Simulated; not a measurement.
# Structure of La₂TeO₆

La₂TeO₆ (space group P2₁2₁2₁, No. 19), with a = 5.503 Å, b = 9.434 Å and c = 10.345 Å. The picture shows the structure after relaxing cell and atoms with PBEsol.

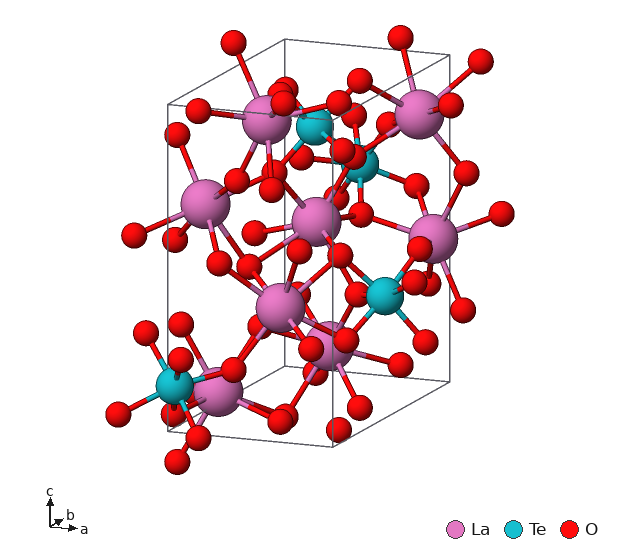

Thin lines mark the conventional cell. Atoms beyond the cell are drawn where they complete the neighbours of those inside.

## Questions

1. How many O atoms surround each La, and how far away?
2. By how many O atoms is Te surrounded, and in which shape?

## Answers

1. Seven O, 2.36–2.70 Å away.
2. Six O, at the corners of a distorted octahedron, 1.92–1.97 Å away.

The run says nothing on whether this crystal structure is the stable one.

Measured cost: 6.4 min on 4 threads of Arm Neoverse V1, shared host (cell relaxation, PBEsol, La2TeO6, 36 atoms, k-mesh 5×3×3, cutoff 420 eV).
